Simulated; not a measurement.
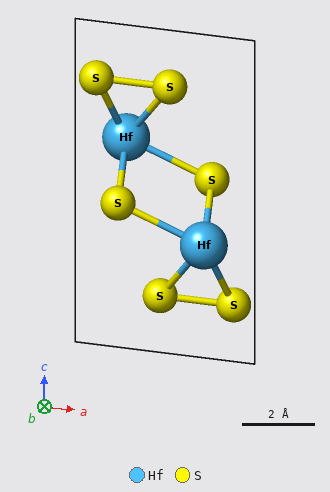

Fig. 1: The starting structure (ball-and-stick view of the cell of the calculation, along the b axis). An atom can appear more than once, as a periodic image. Near neighbours in the periodic cell (some may lie outside the picture): Hf has 8 S at 2.59 to 2.69 Å; S has 2 Hf at 2.60 Å and 1 S at 2.08 Å; S has 4 Hf at 2.59 to 2.69 Å.

## HfS3: geometry relaxation (part 1 of 2)

HfS3 (P2₁/m, 8 atoms in the cell), computed with DFT PBEsol, scalar-relativistic, plane waves, PAW, no spin polarisation.

The structure was made by swapping elements on the sites of another compound; it need not be a known phase. It belongs to a series of runs on one base structure; here: Zr -> Hf on all its sites, cell and atoms relaxed.

## Log
```
Engine: dft, aarch64-unknown-linux-gnu
Pseudopotentials: kind: paw
Pseudopotential: Hf, paw, valence charge 26, recommended cutoff 420 eV (normal), Hf.paw
Pseudopotential: S, paw, valence charge 6, recommended cutoff 420 eV (normal), S.paw
Functional definition: PBEsol
  exchange = pbesol_x
  correlation = pbesol_c
Crystal: 8 atoms, lattice volume = 165.050 Å³
Basis set: ecut = 420 eV, 3223 PW (Γ), exchange–correlation on 72×50×128 points (8 copies of the dense FFT grid, shifted against one another)
Bands: 53, of which v1, the nominal top of the filled ones, is band 44 counted from 1 (43 counted from 0)
Symmetry: 4 space group operations
Space group: P21/m (ITA 11), of the structure as read, at distance tolerance 5.5e-5 Å
k-points: 70 of 192
Non-local potential: Hf, projectors of the file, l = 0: 3, l = 1: 2, l = 2: 2, l = 3: 3
Non-local potential: S, projectors of the file, l = 0: 2, l = 1: 2, l = 2: 2
PAW form: soft (Blöchl's): semilocal exchange-correlation on the pseudo side does not see the compensation charge
PAW frozen core: Hf, regenerated for the run's functional, and the local potential with it (the file was generated under x = pbe(κ = 0.804, μ = 0.2195149727645171), c = pbe(β = 0.06672455060314922))
PAW frozen core: S, regenerated for the run's functional, and the local potential with it (the file was generated under x = pbe(κ = 0.804, μ = 0.2195149727645171), c = pbe(β = 0.06672455060314922))
PAW one-centre angular grid: Hf, 590 points (default); XC on 64 Gauss nodes
PAW one-centre angular grid: S, 110 points (default); XC on 64 Gauss nodes
Initial density: superposition of atomic densities (neutral atoms: chi_scale 0, normalization atom), corrected by the library's trained network
Initial wavefunctions: pseudopotential atomic-orbital guess
Functional: x = pbesol(κ = 0.804, μ = 0.12345679012345678), c = pbesol(β = 0.046)
SCF iter   1: F=—  HF=-36515.436226 eV  |F-HF|=—  |Δ(HF+E_count)|=         —  Δρ=6.24e-3  dr2=1.53e-1  ethr=1.77e-3  ⟨swp⟩=6.2  Hψ=14080  notcnv=0  defer=3
preconditioner: auto → Resta (q_TF=auto, 2.457 Å⁻¹)  ε∞=5.6  [insulator: Δε(μ)=0.866 eV  Ē_g=11.423 eV  σ=0.020 eV  W_gap=1.00  n_scr=40 (ndim 8)  ℏωp=24.5 eV  f_vac=0.055  D(μ)=0.00/eV (n_scr^D=0)  ε∞_Penn≈5.6]
SCF iter   2: F=—  HF=-36515.414107 eV  |F-HF|=—  |Δ(HF+E_count)|=   2.21e-2  Δρ=2.29e-3  dr2=8.89e-3  ethr=1.74e-4  ⟨swp⟩=2.9  Hψ=4947  notcnv=0  defer=235
SCF iter   3: F=—  HF=-36515.414562 eV  |F-HF|=—  |Δ(HF+E_count)|=   4.55e-4  Δρ=1.01e-3  dr2=1.66e-3  ethr=1.01e-5  ⟨swp⟩=2.1  Hψ=6176  notcnv=0  defer=235
SCF iter   4: F=—  HF=-36515.414824 eV  |F-HF|=—  |Δ(HF+E_count)|=   2.62e-4  Δρ=4.29e-4  dr2=3.78e-4  ethr=1.89e-6  ⟨swp⟩=2.0  Hψ=6551  notcnv=0  defer=235
SCF iter   5: F=—  HF=-36515.414701 eV  |F-HF|=—  |Δ(HF+E_count)|=   1.23e-4  Δρ=1.29e-4  dr2=2.74e-5  ethr=4.30e-7  ⟨swp⟩=2.0  Hψ=6555  notcnv=0  defer=235
SCF iter   6: F=—  HF=-36515.414724 eV  |F-HF|=—  |Δ(HF+E_count)|=   2.38e-5  Δρ=2.89e-5  dr2=2.26e-6  ethr=3.11e-8  ⟨swp⟩=2.0  Hψ=6550  notcnv=0  defer=235
SCF iter   7: F=—  HF=-36515.414725 eV  |F-HF|=—  |Δ(HF+E_count)|=   5.78e-7  Δρ=7.51e-6  dr2=1.54e-7  ethr=2.56e-9  ⟨swp⟩=2.0  Hψ=5836  notcnv=0  defer=235
SCF iter   8: F=-36515.414725 eV  HF=-36515.414725 eV  |F-HF|=1.94e-9  |Δ(HF+E_count)|=   1.04e-7  Δρ=2.71e-6  dr2=2.24e-8  ethr=1.14e-10  ⟨swp⟩=13.7  Hψ=25847  notcnv=0
SCF 1 converged in 8 iterations: F = -36515.414725 eV  dr2 = 2.24e-8
  greatest PAW one-centre occupation: 0.998 electrons in one spin orbital (limit 2), on the Hf atom at site 1 (counted from 0), in its partial waves of l = 3
relax step   1: F+E_penalty+E_count = -36515.41472510 eV  Δ(F+E_penalty+E_count) = +0.000e0 eV  max|allowed force component| = 1.861e-1 eV/Å  Δτ_max = 0.0000 Å  P = -1.630 GPa  Ω = 165.050 Å³  (8 SCF iters, dr2 threshold 1.00e-7 eV, accepted)
Crystal: 8 atoms, lattice volume = 160.080 Å³
Basis set: ecut = 420 eV, 3123 PW (Γ), exchange–correlation on 72×50×128 points (8 copies of the dense FFT grid, shifted against one another)
Initial density: handed on by an earlier stage of this run
Initial wavefunctions: those handed on with the density
iter 1 solved again at ethr=1.58e-4 eV; its pass at ethr=3.10e-3 eV (dr2=1.39e-1 eV) is discarded
SCF iter   1: F=—  HF=-36515.450716 eV  |F-HF|=—  |Δ(HF+E_count)|=         —  Δρ=4.66e-3  dr2=1.43e-1  ethr=1.58e-4  ⟨swp⟩=1.8  Hψ=16929  notcnv=0
preconditioner: auto → Resta (q_TF=auto, 2.469 Å⁻¹)  ε∞=5.7  [insulator: Δε(μ)=0.780 eV  Ē_g=11.505 eV  σ=0.020 eV  W_gap=1.00  n_scr=40 (ndim 8)  ℏωp=24.9 eV  f_vac=0.053  D(μ)=0.00/eV (n_scr^D=0)  ε∞_Penn≈5.7]
SCF iter   2: F=—  HF=-36515.426754 eV  |F-HF|=—  |Δ(HF+E_count)|=   2.40e-2  Δρ=1.55e-3  dr2=7.10e-3  ethr=1.58e-4  ⟨swp⟩=3.1  Hψ=5812  notcnv=0
SCF iter   3: F=—  HF=-36515.424739 eV  |F-HF|=—  |Δ(HF+E_count)|=   2.02e-3  Δρ=7.44e-4  dr2=1.65e-3  ethr=8.07e-6  ⟨swp⟩=2.2  Hψ=6312  notcnv=0
SCF iter   4: F=—  HF=-36515.424280 eV  |F-HF|=—  |Δ(HF+E_count)|=   4.59e-4  Δρ=4.12e-4  dr2=3.75e-4  ethr=1.87e-6  ⟨swp⟩=2.0  Hψ=5979  notcnv=0
SCF iter   5: F=—  HF=-36515.424190 eV  |F-HF|=—  |Δ(HF+E_count)|=   9.03e-5  Δρ=1.16e-4  dr2=2.22e-5  ethr=4.26e-7  ⟨swp⟩=2.0  Hψ=5998  notcnv=0
SCF iter   6: F=—  HF=-36515.424205 eV  |F-HF|=—  |Δ(HF+E_count)|=   1.53e-5  Δρ=2.54e-5  dr2=1.45e-6  ethr=2.52e-8  ⟨swp⟩=2.0  Hψ=6052  notcnv=0
SCF iter   7: F=-36515.424206 eV  HF=-36515.424206 eV  |F-HF|=9.92e-9  |Δ(HF+E_count)|=   1.01e-6  Δρ=5.63e-6  dr2=9.34e-8  ethr=9.09e-10  ⟨swp⟩=11.8  Hψ=32716  notcnv=0
SCF 2 converged in 7 iterations: F = -36515.424206 eV  dr2 = 9.34e-8
relax step   2: F+E_penalty+E_count = -36515.42420608 eV  Δ(F+E_penalty+E_count) = -9.481e-3 eV  max|allowed force component| = 1.613e-1 eV/Å  Δτ_max = 0.0302 Å  P = +1.696 GPa  Ω = 160.080 Å³  energy of the carried Pulay correction = +5.825e-4 eV  (7 SCF iters, dr2 threshold 8.00e-7 eV, accepted)
Crystal: 8 atoms, lattice volume = 161.808 Å³
Basis set: ecut = 420 eV, 3155 PW (Γ), exchange–correlation on 72×50×128 points (8 copies of the dense FFT grid, shifted against one another)
iter 1 solved again at ethr=3.72e-5 eV; its pass at ethr=3.10e-3 eV (dr2=3.28e-2 eV) is discarded
SCF iter   1: F=—  HF=-36515.444871 eV  |F-HF|=—  |Δ(HF+E_count)|=         —  Δρ=2.93e-3  dr2=3.18e-2  ethr=3.72e-5  ⟨swp⟩=2.9  Hψ=16877  notcnv=0
preconditioner: auto → Resta (q_TF=auto, 2.465 Å⁻¹)  ε∞=5.7  [insulator: Δε(μ)=0.902 eV  Ē_g=11.444 eV  σ=0.020 eV  W_gap=1.00  n_scr=40 (ndim 8)  ℏωp=24.8 eV  f_vac=0.048  D(μ)=0.00/eV (n_scr^D=0)  ε∞_Penn≈5.7]
SCF iter   2: F=—  HF=-36515.439359 eV  |F-HF|=—  |Δ(HF+E_count)|=   5.51e-3  Δρ=1.17e-3  dr2=2.18e-3  ethr=3.62e-5  ⟨swp⟩=3.2  Hψ=5676  notcnv=0  defer=1
SCF iter   3: F=—  HF=-36515.438747 eV  |F-HF|=—  |Δ(HF+E_count)|=   6.12e-4  Δρ=4.71e-4  dr2=4.27e-4  ethr=2.48e-6  ⟨swp⟩=2.0  Hψ=6575  notcnv=0
SCF iter   4: F=—  HF=-36515.438636 eV  |F-HF|=—  |Δ(HF+E_count)|=   1.10e-4  Δρ=2.17e-4  dr2=8.33e-5  ethr=4.85e-7  ⟨swp⟩=2.0  Hψ=6546  notcnv=0
SCF iter   5: F=—  HF=-36515.438622 eV  |F-HF|=—  |Δ(HF+E_count)|=   1.41e-5  Δρ=6.52e-5  dr2=8.35e-6  ethr=9.47e-8  ⟨swp⟩=2.0  Hψ=5965  notcnv=0
SCF iter   6: F=-36515.438625 eV  HF=-36515.438625 eV  |F-HF|=3.41e-8  |Δ(HF+E_count)|=   2.59e-6  Δρ=1.52e-5  dr2=5.06e-7  ethr=9.09e-10  ⟨swp⟩=8.5  Hψ=28434  notcnv=0
SCF 3 converged in 6 iterations: F = -36515.438625 eV  dr2 = 5.06e-7
relax step   3: F+E_penalty+E_count = -36515.43862487 eV  Δ(F+E_penalty+E_count) = -1.442e-2 eV  max|allowed force component| = 4.474e-2 eV/Å  Δτ_max = 0.0244 Å  P = -0.017 GPa  Ω = 161.808 Å³  energy of the carried Pulay correction = +3.780e-4 eV  (6 SCF iters, dr2 threshold 8.00e-7 eV, accepted)
Crystal: 8 atoms, lattice volume = 161.982 Å³
iter 1 solved again at ethr=1.20e-6 eV; its pass at ethr=3.10e-3 eV (dr2=1.05e-3 eV) is discarded
SCF iter   1: F=—  HF=-36515.439385 eV  |F-HF|=—  |Δ(HF+E_count)|=         —  Δρ=8.76e-4  dr2=9.71e-4  ethr=1.20e-6  ⟨swp⟩=2.5  Hψ=16200  notcnv=0
preconditioner: auto → Resta (q_TF=auto, 2.464 Å⁻¹)  ε∞=5.7  [insulator: Δε(μ)=0.899 eV  Ē_g=11.446 eV  σ=0.020 eV  W_gap=1.00  n_scr=40 (ndim 8)  ℏωp=24.8 eV  f_vac=0.051  D(μ)=0.00/eV (n_scr^D=0)  ε∞_Penn≈5.7]
SCF iter   2: F=—  HF=-36515.439167 eV  |F-HF|=—  |Δ(HF+E_count)|=   2.18e-4  Δρ=4.33e-4  dr2=2.08e-4  ethr=1.10e-6  ⟨swp⟩=2.0  Hψ=4745  notcnv=0
SCF iter   3: F=—  HF=-36515.439112 eV  |F-HF|=—  |Δ(HF+E_count)|=   5.55e-5  Δρ=8.06e-5  dr2=1.10e-5  ethr=2.37e-7  ⟨swp⟩=2.0  Hψ=4906  notcnv=0
SCF iter   4: F=—  HF=-36515.439096 eV  |F-HF|=—  |Δ(HF+E_count)|=   1.52e-5  Δρ=2.82e-5  dr2=1.74e-6  ethr=1.25e-8  ⟨swp⟩=2.0  Hψ=6737  notcnv=0
SCF iter   5: F=—  HF=-36515.439095 eV  |F-HF|=—  |Δ(HF+E_count)|=   1.23e-6  Δρ=1.49e-5  dr2=5.10e-7  ethr=1.98e-9  ⟨swp⟩=2.0  Hψ=6790  notcnv=0
SCF iter   6: F=-36515.439095 eV  HF=-36515.439095 eV  |F-HF|=3.43e-8  |Δ(HF+E_count)|=   8.52e-8  Δρ=5.28e-6  dr2=5.60e-8  ethr=1.42e-10  ⟨swp⟩=6.7  Hψ=25681  notcnv=0
SCF 4 converged in 6 iterations: F = -36515.439095 eV  dr2 = 5.60e-8
relax step   4: F+E_penalty+E_count = -36515.43909536 eV  Δ(F+E_penalty+E_count) = -4.705e-4 eV  max|allowed force component| = 3.251e-2 eV/Å  Δτ_max = 0.0089 Å  P = -0.049 GPa  Ω = 161.982 Å³  energy of the carried Pulay correction = +3.574e-4 eV  (6 SCF iters, dr2 threshold 1.25e-7 eV, accepted)
Crystal: 8 atoms, lattice volume = 162.026 Å³
iter 1 solved again at ethr=6.40e-8 eV; its pass at ethr=3.10e-3 eV (dr2=5.64e-5 eV) is discarded
SCF iter   1: F=—  HF=-36515.439313 eV  |F-HF|=—  |Δ(HF+E_count)|=         —  Δρ=1.73e-4  dr2=5.93e-5  ethr=6.40e-8  ⟨swp⟩=3.0  Hψ=17488  notcnv=0
preconditioner: auto → Resta (q_TF=auto, 2.464 Å⁻¹)  ε∞=5.7  [insulator: Δε(μ)=0.890 eV  Ē_g=11.450 eV  σ=0.020 eV  W_gap=1.00  n_scr=40 (ndim 8)  ℏωp=24.8 eV  f_vac=0.051  D(μ)=0.00/eV (n_scr^D=0)  ε∞_Penn≈5.7]
SCF iter   2: F=—  HF=-36515.439288 eV  |F-HF|=—  |Δ(HF+E_count)|=   2.52e-5  Δρ=8.84e-5  dr2=1.04e-5  ethr=6.40e-8  ⟨swp⟩=2.0  Hψ=4608  notcnv=0
SCF iter   3: F=—  HF=-36515.439285 eV  |F-HF|=—  |Δ(HF+E_count)|=   2.87e-6  Δρ=2.12e-5  dr2=8.29e-7  ethr=1.18e-8  ⟨swp⟩=3.0  Hψ=6724  notcnv=0
SCF iter   4: F=—  HF=-36515.439285 eV  |F-HF|=—  |Δ(HF+E_count)|=   1.77e-7  Δρ=7.81e-6  dr2=1.09e-7  ethr=1.67e-10  ⟨swp⟩=10.3  Hψ=30587  notcnv=0
SCF iter   5: F=-36515.439284 eV  HF=-36515.439284 eV  |F-HF|=4.89e-9  |Δ(HF+E_count)|=   8.09e-8  Δρ=3.43e-6  dr2=2.01e-8  ethr=1.24e-10  ⟨swp⟩=8.0  Hψ=24183  notcnv=0
SCF 5 converged in 5 iterations: F = -36515.439284 eV  dr2 = 2.01e-8
relax step   5: F+E_penalty+E_count = -36515.43928449 eV  Δ(F+E_penalty+E_count) = -1.891e-4 eV  max|allowed force component| = 4.258e-3 eV/Å  Δτ_max = 0.0012 Å  P = -0.001 GPa  Ω = 162.026 Å³  energy of the carried Pulay correction = +3.523e-4 eV  (5 SCF iters, dr2 threshold 1.47e-7 eV, accepted)
Basis set: ecut = 420 eV, 3155 PW (Γ), exchange–correlation on 72×48×128 points (8 copies of the dense FFT grid, shifted against one another)
Initial wavefunctions: pseudopotential atomic-orbital guess (no wavefunctions were taken with the density)
iter 1 solved again at ethr=1.47e-7 eV; its pass at ethr=3.10e-3 eV (dr2=1.30e-4 eV) is discarded
SCF iter   1: F=—  HF=-36515.438772 eV  |F-HF|=—  |Δ(HF+E_count)|=         —  Δρ=1.46e-5  dr2=6.27e-8  ethr=1.47e-7  ⟨swp⟩=3.3  Hψ=24187  notcnv=0
eigensolver tolerance schedule: the retry pair's looser diagonalisation over-reported the residual by 2069.07 of it (diagonalisation noise at 0.11 of the residual, at the tolerance the schedule requests for it); recorded, not acted on — ethr = c·dr2/N_el stays at c = 1.0e-1
preconditioner: auto → Resta (q_TF=auto, 2.464 Å⁻¹)  ε∞=5.7  [insulator: Δε(μ)=0.889 eV  Ē_g=11.450 eV  σ=0.020 eV  W_gap=1.00  n_scr=40 (ndim 8)  ℏωp=24.8 eV  f_vac=0.052  D(μ)=0.00/eV (n_scr^D=0)  ε∞_Penn≈5.7]
SCF iter   2: F=—  HF=-36515.438937 eV  |F-HF|=—  |Δ(HF+E_count)|=   1.65e-4  Δρ=1.06e-5  dr2=1.09e-7  ethr=7.12e-11  ⟨swp⟩=3.6  Hψ=9516  notcnv=0
SCF iter   3: F=—  HF=-36515.438937 eV  |F-HF|=—  |Δ(HF+E_count)|=   1.41e-8  Δρ=5.48e-6  dr2=1.75e-8  ethr=7.12e-11  ⟨swp⟩=2.0  Hψ=6780  notcnv=0
SCF iter   4: F=—  HF=-36515.438937 eV  |F-HF|=—  |Δ(HF+E_count)|=   7.52e-9  Δρ=1.58e-6  dr2=2.77e-9  ethr=1.99e-11  ⟨swp⟩=2.8  Hψ=6904  notcnv=0
SCF iter   5: F=—  HF=-36515.438937 eV  |F-HF|=—  |Δ(HF+E_count)|=   1.17e-9  Δρ=3.68e-7  dr2=3.82e-10  ethr=3.15e-12  ⟨swp⟩=2.9  Hψ=6892  notcnv=0
SCF iter   6: F=-36515.438937 eV  HF=-36515.438937 eV  |F-HF|=2.91e-11  |Δ(HF+E_count)|=  2.69e-10  Δρ=1.09e-7  dr2=4.04e-11  ethr=1.00e-12  ⟨swp⟩=6.1  Hψ=17937  notcnv=0
SCF 6 converged in 6 iterations: F = -36515.438937 eV  dr2 = 4.04e-11
relax step   6: F+E_penalty+E_count = -36515.43893710 eV  Δ(F+E_penalty+E_count) = +3.474e-4 eV  max|allowed force component| = 4.276e-3 eV/Å  Δτ_max = 0.0000 Å  P = -0.001 GPa  Ω = 162.026 Å³  stress off target by 2.91e-2 GPa  SCF on the basis re-selected at this cell (its energy is not comparable with the rows above)  (6 SCF iters)
```

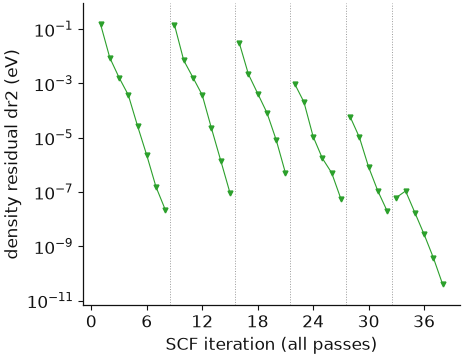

Fig. 2: Convergence of the self-consistent field: density residual dr2 against the SCF iteration. The dotted lines part the SCF passes of the relaxation: geometry steps, rejected trials and re-solves on a re-selected basis. The 6 passes take 5 to 8 iterations each, 38 in all.

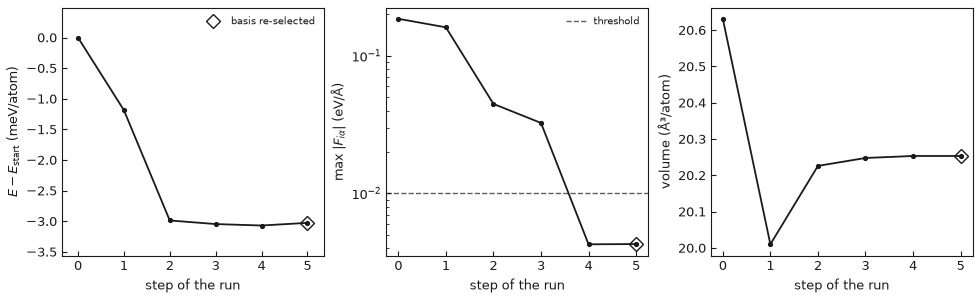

Fig. 3: Progress of the relaxation, step by step (the first geometry is step 0 here and step 1 in the log).

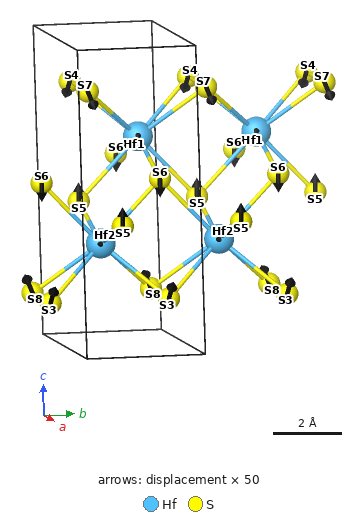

Fig. 4: The starting structure with the displacements (without the part carried along by the change of the cell) as black arrows, magnified 50 times (ball-and-stick view of the cell of the calculation, repeated 1 × 2 × 1, with bonded neighbours outside it, seen slightly off an axis). The largest moves relative to the cell, 0.020 Å, are those of S7 and S8. Largest moves by element: S 0.020 Å, Hf 0.003 Å. Cell: a 5.080 → 5.040 Å (−0.8 %), b 3.602 → 3.568 Å (−0.9 %), c 9.090 → 9.080 Å (−0.1 %). Volume −1.8 %. Distances before and after: Hf1–S5 2.594 → 2.574 Å, Hf1–S4 2.595 → 2.578 Å, Hf1–S6 2.689 → 2.674 Å, S3–S8 2.079 → 2.092 Å. The space group stays P2_1/m (No. 11). The energy falls by 3.1 meV per atom in 4 geometry steps. Largest force component: 0.19 eV/Å at the start, 0.0043 eV/Å at the end. The pressure goes from −1.63 to 0.00 GPa. A last SCF at the same geometry on a re-selected plane-wave basis shifts the energy by +0.0 meV per atom. (Atoms are counted from 1 in the order of the input.)

```
basis re-selected at this cell: Δ(F+E_penalty+E_count) = +3.474e-4 eV, ΔP = -0.000 GPa vs the last step (what re-selecting the basis moved, of the pressure what is left beyond the Pulay correction that the steps carried, after the strain that the cell walked since its last selection, with what the two solves' SCF thresholds leave and, on support functions, any second-order correction that the steps lacked; it is no measure of the basis error at this ecutwfc). The dense FFT grid was sized anew with the basis: this SCF ran on 36×24×64 points, the steps before it on 36×25×64, so part of this shift can come from that change (see relax.cell in the input reference). This SCF's stress stands 2.91e-2 GPa from its target on what of the cell is left free (relax.cell.stress_tol is 1.00e-1 GPa) and its largest allowed force component is 4.28e-3 eV/Å (relax.f_tol is 1.00e-2 eV/Å): within both
SCF converged after 6 iterations
Free energy (F): -36515.438937 eV
Harris-Foulkes:  -36515.438937 eV  (|F-HF|=2.91e-11)
Internal energy: -36515.438937 eV  (E = F + TS)
E sigma→0 (E₀):  -36515.438937 eV
Fermi energy:    9.713922 eV
```

Timing: the PBEsol cell relaxation behind this (8 atoms in its input) took 1.9 min on 2 threads of Arm Neoverse V2, with a peak memory of 0.73 GiB. Launch command: `dft run input.yaml --threads 2 --pin off --max-ram 5120MiB --backend cpu --events-out ev --progress --plain --runs-dir out`. The host was shared, so the time is rough. The program was a development build.
